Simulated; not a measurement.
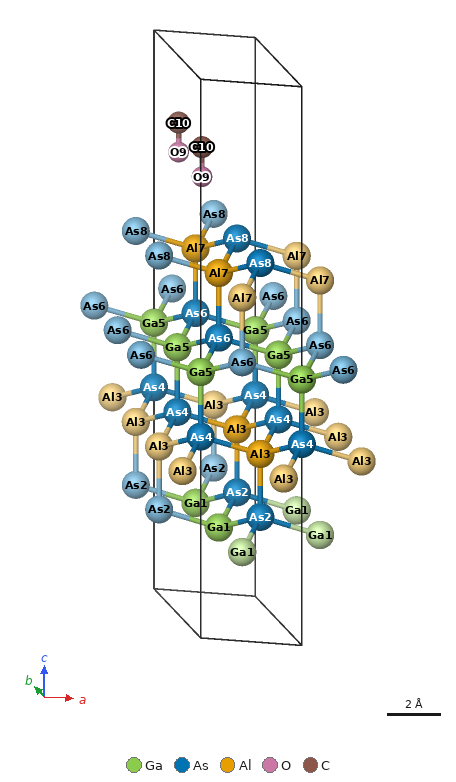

Figure 1. The input geometry (ball-and-stick view of the 1 × 2 repeat of the cell, with the vacuum cut short, seen slightly off an axis; neighbours outside the cell are drawn fainter; atoms are numbered from 1 in the order of the input). An atom can appear more than once, as a periodic image.

## Al₂Ga₂As₄CO: single-point calculation (part 1 of 2)

Al₂Ga₂As₄CO (slab, 10 atoms in the cell), computed with DFT PBE+D3(BJ), scalar-relativistic, plane waves, PAW, PAW set soft_1, no spin polarisation.

The structure derives from a Materials Project entry. Figures and captions count atoms from 1; the log counts them from 0 in places.

**The input**
```yaml
crystal:
  lattice:
    - [4.0106007641, 0.0, 0.0]
    - [-2.005300382, 3.4732821461, 0.0]
    - [0.0, 0.0, 29.2697541615]
  atoms:
    - { symbol: Ga, position: [0.3333333333, 0.6666666667, 0.1366598427] }
    - { symbol: As, position: [0.6666666667, 0.3333333333, 0.1649450296] }
    - { symbol: Al, position: [0.6666666667, 0.3333333333, 0.2487721165] }
    - { symbol: As, position: [0.0, 0.0, 0.276242523] }
    - { symbol: Ga, position: [0.0, 0.0, 0.362241119] }
    - { symbol: As, position: [0.3333333333, 0.6666666667, 0.3892978337] }
    - { symbol: Al, position: [0.3333333333, 0.6666666667, 0.475419795] }
    - { symbol: As, position: [0.6666666667, 0.3333333333, 0.5028998221] }
    - { symbol: O, position: [1.1666666667, 0.6666666667, 0.6019782081] }
    - { symbol: C, position: [1.1666666667, 0.6666666667, 0.6412679129] }
basis:
  ecutwfc: 420
kpoints:
  mp_grid: { grid: [9, 9, 1] }
hamiltonian:
  xc: pbe
  pseudopotentials: { kind: paw, paw: { folder: soft_1 } }
  dispersion: d3bj
scf:
  occupations: { method: gaussian, width: 0.05 }
output:
  forces: true
  eigenvalues: true
  write_density: true
  write_potential: true
  elf: true
  volumetric_format: npy
efield:
  axis: 3
  dipole_correction: true
  ramp_width: 0.04
```

Launched with:
```bash
dft run input.yaml --threads 1 --pin off --max-ram 3072MiB --backend cpu --events-out ev --progress --plain --runs-dir out
```

**What the program printed**
```
Engine: dft, x86_64-unknown-linux-gnu
Pseudopotentials: kind: paw
Pseudopotential: Ga, paw, valence charge 13, recommended cutoff 420 eV (normal), [file]
Pseudopotential: As, paw, valence charge 15, recommended cutoff 420 eV (normal), [file]
Pseudopotential: Al, paw, valence charge 3, recommended cutoff 420 eV (normal), [file]
Pseudopotential: O, paw, valence charge 6, recommended cutoff 420 eV (normal), [file]
Pseudopotential: C, paw, valence charge 4, recommended cutoff 420 eV (normal), [file]
Functional definition: PBE
  parameter kappa = 0.804
  parameter beta = 0.06672455060314922
  exchange = pbe_x(kappa = kappa, mu = beta*pi^2/3)
  correlation = pbe_c(beta = beta)
Crystal: 10 atoms, lattice volume = 407.726 Å³
Basis set: ecut = 420 eV, 8029 PW (Γ), exchange–correlation on 54×54×400 points (8 copies of the dense FFT grid, shifted against one another)
Bands: 62, of which v1, the nominal top of the filled ones, is band 51 counted from 1 (50 counted from 0)
Symmetry: 1 space group operations
Space group: P1 (ITA 1), of the structure as read, at distance tolerance 7.4e-5 Å
k-points: 41 of 81 (time reversal used)
Non-local potential: Ga, projectors of the file, l = 0: 2, l = 1: 2, l = 2: 3, l = 3: 1
Non-local potential: As, projectors of the file, l = 0: 2, l = 1: 2, l = 2: 3, l = 3: 1
Non-local potential: Al, projectors of the file, l = 0: 2, l = 1: 2, l = 2: 1
Non-local potential: O, projectors of the file, l = 0: 2, l = 1: 2, l = 2: 1
Non-local potential: C, projectors of the file, l = 0: 2, l = 1: 2, l = 2: 1
PAW form: soft (Blöchl's): semilocal exchange-correlation on the pseudo side does not see the compensation charge
PAW one-centre angular grid: Ga, 590 points (default); XC on 64 Gauss nodes
PAW one-centre angular grid: As, 590 points (default); XC on 64 Gauss nodes
PAW one-centre angular grid: Al, 110 points (default); XC on 64 Gauss nodes
PAW one-centre angular grid: O, 110 points (default); XC on 64 Gauss nodes
PAW one-centre angular grid: C, 110 points (default); XC on 64 Gauss nodes
Initial wavefunctions: pseudopotential atomic-orbital guess
Functional: x = pbe(κ = 0.804, μ = 0.2195149727645171), c = pbe(β = 0.06672455060314922)
SCF iter   1: F=—  HF=-28888.084472 eV  |F-HF|=—  |Δ(HF+E_count)|=         —  Δρ=3.99e-2  dr2=2.16e1  ethr=3.10e-3  p=0.000 e·Å  D=1.77e-6 V/Å  ΔV_dip=-0.00 eV  dr2_dipole=1.04e1  V_vac-E_F(+/−)=6.10/6.10 eV  ⟨swp⟩=7.1  Hψ=10760  notcnv=0  defer=7
efield: sawtooth ramp at fractional position 0.8690 (placed from the atoms, in the widest stretch of the axis that holds none; the zero of the levels goes with the place), width 0.0400; the density the first Hamiltonian is built on has a dipole p = 0.000 e·Å; the dipole correction subtracts the counter field D = 1.77e-6 V/Å, which shifts the + side's vacuum level by -0.00 eV against the − side's; the planar-averaged density in the ramp window peaks in size at 5.0e-6 e/Å³
preconditioner: auto → Resta (q_TF=auto, 2.166 Å⁻¹)  ε∞=2.5  [insulator: Δε(μ)=1.273 eV  Ē_g=11.524 eV  σ=0.050 eV  W_gap=1.00  n_scr=86 (ndim 8)  ℏωp=14.2 eV  f_vac=0.430  D(μ)=0.00/eV (n_scr^D=0)  ε∞_Penn≈2.5  vacuum switching on, ρ_ref=9.6e-3 e/Å³]
SCF iter   2: F=—  HF=-28976.082990 eV  |F-HF|=—  |Δ(HF+E_count)|=    8.80e1  Δρ=1.57e-1  dr2=6.13e3  ethr=3.10e-3  p=-1.410 e·Å  D=-6.26e-1 V/Å  ΔV_dip=18.31 eV  dr2_dipole=7.20e3  V_vac-E_F(+/−)=13.67/-4.64 eV  ⟨swp⟩=19.6  Hψ=21539  notcnv=0  defer=192  recentre
preconditioner: auto → LDOS  [insulator: Δε(μ)=0.175 eV  Ē_g=9.760 eV  σ=0.050 eV  W_gap=0.85  n_scr=86 (ndim 8)  ℏωp=13.0 eV  f_vac=0.435  D(μ)=3.66/eV (n_scr^D=10)  ε∞_Penn≈2.8  β→1.0]
SCF iter   3: F=—  HF=-28887.896461 eV  |F-HF|=—  |Δ(HF+E_count)|=    8.82e1  Δρ=3.77e-2  dr2=2.05e1  ethr=3.10e-3  p=0.025 e·Å  D=1.12e-2 V/Å  ΔV_dip=-0.33 eV  dr2_dipole=1.06e1  V_vac-E_F(+/−)=5.75/6.08 eV  ⟨swp⟩=8.7  Hψ=11327  notcnv=0  defer=190
SCF iter   4: F=—  HF=-28887.337498 eV  |F-HF|=—  |Δ(HF+E_count)|=   5.59e-1  Δρ=3.58e-2  dr2=1.73e1  ethr=3.10e-3  p=-0.015 e·Å  D=-6.77e-3 V/Å  ΔV_dip=0.20 eV  dr2_dipole=8.72e0  V_vac-E_F(+/−)=6.04/5.85 eV  ⟨swp⟩=4.3  Hψ=3408  notcnv=0  defer=195
SCF iter   5: F=—  HF=-28886.275068 eV  |F-HF|=—  |Δ(HF+E_count)|=    1.06e0  Δρ=2.61e-2  dr2=3.39e0  ethr=3.10e-3  p=-0.056 e·Å  D=-2.47e-2 V/Å  ΔV_dip=0.72 eV  dr2_dipole=8.95e-1  V_vac-E_F(+/−)=5.81/5.11 eV  ⟨swp⟩=5.8  Hψ=4064  notcnv=0  defer=194
SCF iter   6: F=—  HF=-28889.291172 eV  |F-HF|=—  |Δ(HF+E_count)|=    3.02e0  Δρ=2.83e-2  dr2=1.49e2  ethr=3.10e-3  p=-0.251 e·Å  D=-1.12e-1 V/Å  ΔV_dip=3.26 eV  dr2_dipole=9.68e1  V_vac-E_F(+/−)=5.82/2.59 eV  ⟨swp⟩=7.2  Hψ=6330  notcnv=0  defer=133  recentre
SCF iter   7: F=—  HF=-28890.238977 eV  |F-HF|=—  |Δ(HF+E_count)|=   9.48e-1  Δρ=3.13e-2  dr2=2.03e2  ethr=3.10e-3  p=-0.269 e·Å  D=-1.20e-1 V/Å  ΔV_dip=3.50 eV  dr2_dipole=1.31e2  V_vac-E_F(+/−)=6.14/2.67 eV  ⟨swp⟩=2.7  Hψ=3115  notcnv=0  defer=139
SCF iter   8: F=—  HF=-28886.237447 eV  |F-HF|=—  |Δ(HF+E_count)|=    4.00e0  Δρ=1.40e-2  dr2=4.13e1  ethr=3.10e-3  p=-0.361 e·Å  D=-1.60e-1 V/Å  ΔV_dip=4.69 eV  dr2_dipole=2.97e1  V_vac-E_F(+/−)=7.29/2.63 eV  ⟨swp⟩=8.2  Hψ=6749  notcnv=0  defer=167
SCF iter   9: F=—  HF=-28885.916768 eV  |F-HF|=—  |Δ(HF+E_count)|=   3.21e-1  Δρ=1.21e-2  dr2=4.44e0  ethr=3.10e-3  p=-0.329 e·Å  D=-1.46e-1 V/Å  ΔV_dip=4.27 eV  dr2_dipole=2.21e0  V_vac-E_F(+/−)=6.84/2.59 eV  ⟨swp⟩=6.6  Hψ=4245  notcnv=0  defer=157
SCF iter  10: F=—  HF=-28887.218514 eV  |F-HF|=—  |Δ(HF+E_count)|=    1.30e0  Δρ=1.92e-2  dr2=6.56e1  ethr=3.10e-3  p=-0.351 e·Å  D=-1.56e-1 V/Å  ΔV_dip=4.56 eV  dr2_dipole=4.69e1  V_vac-E_F(+/−)=6.73/2.19 eV  ⟨swp⟩=6.5  Hψ=4962  notcnv=0  defer=170  recentre
SCF iter  11: F=—  HF=-28886.383557 eV  |F-HF|=—  |Δ(HF+E_count)|=   8.35e-1  Δρ=1.54e-2  dr2=4.91e1  ethr=3.10e-3  p=-0.275 e·Å  D=-1.22e-1 V/Å  ΔV_dip=3.58 eV  dr2_dipole=3.41e1  V_vac-E_F(+/−)=6.31/2.74 eV  ⟨swp⟩=5.2  Hψ=3861  notcnv=0  defer=121
SCF iter  12: F=—  HF=-28885.938733 eV  |F-HF|=—  |Δ(HF+E_count)|=   4.45e-1  Δρ=1.12e-2  dr2=9.06e0  ethr=3.10e-3  p=-0.172 e·Å  D=-7.65e-2 V/Å  ΔV_dip=2.24 eV  dr2_dipole=5.85e0  V_vac-E_F(+/−)=5.93/3.69 eV  ⟨swp⟩=7.1  Hψ=5231  notcnv=0  defer=131
SCF iter  13: F=—  HF=-28885.764842 eV  |F-HF|=—  |Δ(HF+E_count)|=   1.74e-1  Δρ=7.88e-3  dr2=5.54e0  ethr=3.10e-3  p=-0.135 e·Å  D=-5.98e-2 V/Å  ΔV_dip=1.75 eV  dr2_dipole=4.02e0  V_vac-E_F(+/−)=5.64/3.89 eV  ⟨swp⟩=2.4  Hψ=2964  notcnv=0  defer=121
SCF iter  14: F=—  HF=-28885.665229 eV  |F-HF|=—  |Δ(HF+E_count)|=   9.96e-2  Δρ=4.05e-3  dr2=6.57e-1  ethr=3.10e-3  p=-0.160 e·Å  D=-7.09e-2 V/Å  ΔV_dip=2.07 eV  dr2_dipole=4.51e-1  V_vac-E_F(+/−)=5.94/3.87 eV  ⟨swp⟩=2.0  Hψ=2767  notcnv=0  defer=115
SCF iter  15: F=—  HF=-28885.660302 eV  |F-HF|=—  |Δ(HF+E_count)|=   4.93e-3  Δρ=5.00e-3  dr2=3.41e0  ethr=6.44e-4  p=-0.177 e·Å  D=-7.85e-2 V/Å  ΔV_dip=2.30 eV  dr2_dipole=2.22e0  V_vac-E_F(+/−)=6.04/3.75 eV  ⟨swp⟩=5.1  Hψ=3799  notcnv=0  defer=119  recentre
SCF iter  16: F=—  HF=-28885.652231 eV  |F-HF|=—  |Δ(HF+E_count)|=   8.07e-3  Δρ=2.84e-3  dr2=1.39e0  ethr=6.44e-4  p=-0.177 e·Å  D=-7.87e-2 V/Å  ΔV_dip=2.30 eV  dr2_dipole=9.51e-1  V_vac-E_F(+/−)=6.10/3.80 eV  ⟨swp⟩=3.9  Hψ=2736  notcnv=0  defer=122
SCF iter  17: F=—  HF=-28885.663730 eV  |F-HF|=—  |Δ(HF+E_count)|=   1.15e-2  Δρ=4.95e-3  dr2=4.00e0  ethr=6.44e-4  p=-0.191 e·Å  D=-8.48e-2 V/Å  ΔV_dip=2.48 eV  dr2_dipole=2.71e0  V_vac-E_F(+/−)=6.14/3.66 eV  ⟨swp⟩=3.4  Hψ=2679  notcnv=0  defer=120  recentre
SCF iter  18: F=—  HF=-28885.642893 eV  |F-HF|=—  |Δ(HF+E_count)|=   2.08e-2  Δρ=1.00e-3  dr2=1.17e-1  ethr=6.44e-4  p=-0.183 e·Å  D=-8.11e-2 V/Å  ΔV_dip=2.37 eV  dr2_dipole=8.26e-2  V_vac-E_F(+/−)=6.10/3.73 eV  ⟨swp⟩=2.8  Hψ=2850  notcnv=0  defer=109
SCF iter  19: F=—  HF=-28885.642075 eV  |F-HF|=—  |Δ(HF+E_count)|=   8.18e-4  Δρ=5.12e-4  dr2=3.41e-2  ethr=1.14e-4  p=-0.187 e·Å  D=-8.28e-2 V/Å  ΔV_dip=2.42 eV  dr2_dipole=2.45e-2  V_vac-E_F(+/−)=6.11/3.69 eV  ⟨swp⟩=2.4  Hψ=2790  notcnv=0  defer=111
SCF iter  20: F=—  HF=-28885.641842 eV  |F-HF|=—  |Δ(HF+E_count)|=   2.33e-4  Δρ=2.42e-4  dr2=7.97e-3  ethr=3.34e-5  p=-0.190 e·Å  D=-8.41e-2 V/Å  ΔV_dip=2.46 eV  dr2_dipole=5.26e-3  V_vac-E_F(+/−)=6.12/3.66 eV  ⟨swp⟩=1.3  Hψ=2456  notcnv=0  defer=110
SCF iter  21: F=—  HF=-28885.641778 eV  |F-HF|=—  |Δ(HF+E_count)|=   6.41e-5  Δρ=9.90e-5  dr2=1.19e-3  ethr=7.81e-6  p=-0.190 e·Å  D=-8.43e-2 V/Å  ΔV_dip=2.47 eV  dr2_dipole=8.51e-4  V_vac-E_F(+/−)=6.12/3.65 eV  ⟨swp⟩=1.5  Hψ=2449  notcnv=0  defer=109
SCF iter  22: F=—  HF=-28885.641765 eV  |F-HF|=—  |Δ(HF+E_count)|=   1.24e-5  Δρ=5.29e-5  dr2=6.13e-5  ethr=1.16e-6  p=-0.190 e·Å  D=-8.45e-2 V/Å  ΔV_dip=2.47 eV  dr2_dipole=2.75e-5  V_vac-E_F(+/−)=6.12/3.65 eV  ⟨swp⟩=2.0  Hψ=2696  notcnv=0  defer=108
SCF iter  23: F=—  HF=-28885.641766 eV  |F-HF|=—  |Δ(HF+E_count)|=   9.42e-7  Δρ=1.84e-5  dr2=1.46e-5  ethr=6.01e-8  p=-0.190 e·Å  D=-8.44e-2 V/Å  ΔV_dip=2.47 eV  dr2_dipole=9.10e-6  V_vac-E_F(+/−)=6.12/3.65 eV  ⟨swp⟩=2.0  Hψ=3084  notcnv=0  defer=107
SCF iter  24: F=—  HF=-28885.641766 eV  |F-HF|=—  |Δ(HF+E_count)|=   2.18e-7  Δρ=6.76e-6  dr2=1.16e-6  ethr=1.44e-8  p=-0.190 e·Å  D=-8.45e-2 V/Å  ΔV_dip=2.47 eV  dr2_dipole=1.51e-8  V_vac-E_F(+/−)=6.12/3.65 eV  ⟨swp⟩=1.7  Hψ=2587  notcnv=0  defer=107
SCF iter  25: F=—  HF=-28885.641766 eV  |F-HF|=—  |Δ(HF+E_count)|=   5.39e-8  Δρ=4.39e-6  dr2=5.48e-7  ethr=1.14e-9  p=-0.190 e·Å  D=-8.44e-2 V/Å  ΔV_dip=2.47 eV  dr2_dipole=3.00e-8  V_vac-E_F(+/−)=6.12/3.65 eV  ⟨swp⟩=1.9  Hψ=2996  notcnv=0  defer=107
SCF iter  26: F=—  HF=-28885.641766 eV  |F-HF|=—  |Δ(HF+E_count)|=   2.49e-8  Δρ=2.97e-6  dr2=1.65e-7  ethr=5.37e-10  p=-0.190 e·Å  D=-8.44e-2 V/Å  ΔV_dip=2.47 eV  dr2_dipole=5.61e-9  V_vac-E_F(+/−)=6.12/3.65 eV  ⟨swp⟩=1.9  Hψ=2989  notcnv=0  defer=107
SCF iter  27: F=-28885.641766 eV  HF=-28885.641766 eV  |F-HF|=2.87e-8  |Δ(HF+E_count)|=   5.29e-9  Δρ=1.17e-6  dr2=3.79e-8  ethr=9.80e-11  p=-0.190 e·Å  D=-8.44e-2 V/Å  ΔV_dip=2.47 eV  dr2_dipole=4.62e-11  V_vac-E_F(+/−)=6.12/3.65 eV  ⟨swp⟩=23.5  Hψ=20615  notcnv=0
SCF 1 converged in 27 iterations: F = -28885.641766 eV  dr2 = 3.79e-8
  greatest PAW one-centre occupation: 0.999 electrons in one spin orbital (limit 2), on the As atom at site 7 (counted from 0), in its partial waves of l = 2
```

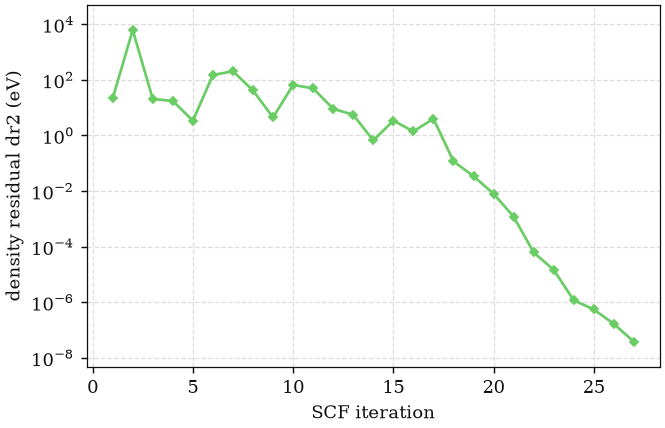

Figure 2. Convergence of the self-consistent field: density residual dr2 against the SCF iteration. The residual falls unevenly and jumps up by a factor of two or more 5 times on the way down.

Cost: the PBE+D3(BJ) single point behind this (10 atoms in its input) needed 2.4 min of wall time on one thread of Intel Xeon 6975P-C (Granite Rapids), with a peak memory of 1.1 GiB. The host was shared, so the time is rough. The program was a development build.
